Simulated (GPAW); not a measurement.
# SnO₂: electron bands

A slab with the composition SnO₂, 12.6 Å thick, a = 3.187 Å and b = 6.701 Å in the plane. The plot shows bands taken from an LDA calculation by GPAW (a plane-wave cutoff of 500 eV and 10 × 4 × 1 k-points). Dots are the computed points. Zero is the top of the valence band.

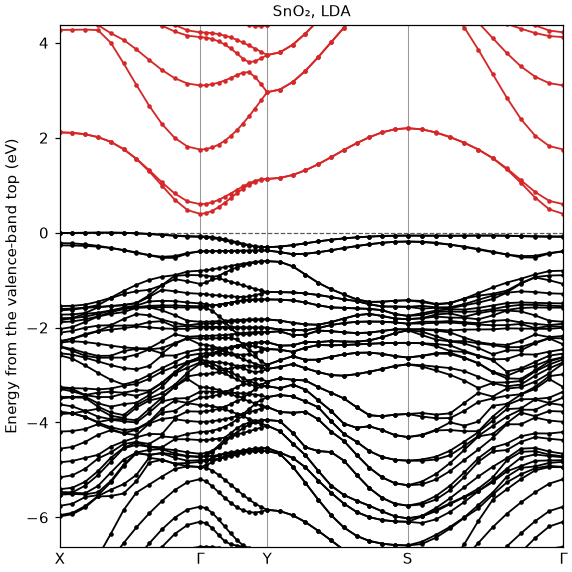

## Questions

1. Where on the path is the highest filled state?
2. Where does the lowest empty state lie?
3. Is the gap on this path direct, and how large is it?

## Answers

1. Between X and Γ (about 27 % of the way from X).
2. At Γ.
3. Indirect, 0.39 eV; the smallest vertical gap is 0.47 eV.

Spin–orbit coupling is left out.

The run (GPAW, SCF and bands, LDA, SnO2, 24 atoms, k-mesh 10×4×1, cutoff 500 eV) took 34 min on 4 MPI ranks of Arm Neoverse V2, shared host.
